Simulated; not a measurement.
# Relaxation around In on the Ca site in CaF₂

In on the Ca site in CaF₂, a crystal with space group Fm3̄m: charge state −1, in a supercell of 81 atoms. The atoms were relaxed with PBEsol.

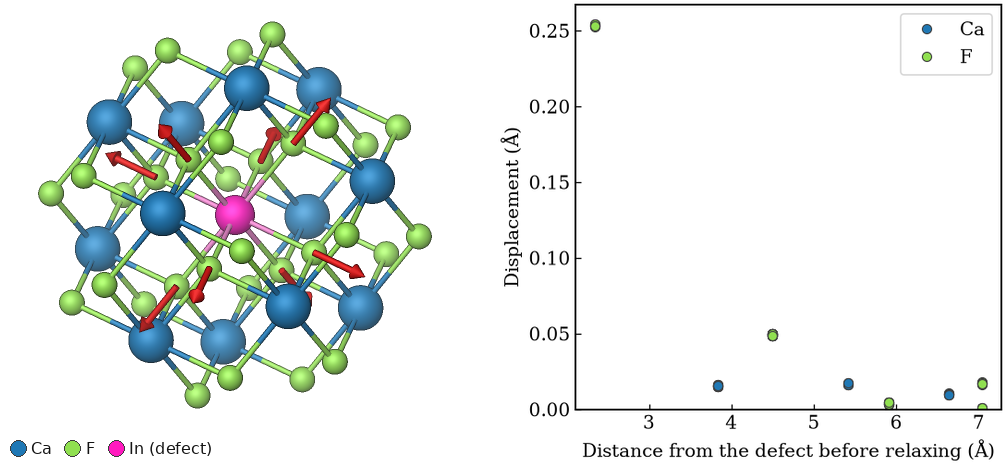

Left: the surroundings of the defect before relaxing, with arrows 6 times as long as the displacements. Right: how far each other atom moves.

The nearest neighbours of the In atom are eight F. Their distance from it grows from 2.35 to 2.60 Å on average. The largest displacement of another atom is 0.25 Å; beyond 5.7 Å, half the shortest distance between a defect and its periodic image, no atom moves by more than 0.02 Å.

The run (relaxation of atoms, PBEsol, Ca26InF54, 81 atoms, charge -1, k-mesh 1×1×1, cutoff 420 eV) took 2.1 min on 4 threads of Arm Neoverse V1, shared host.
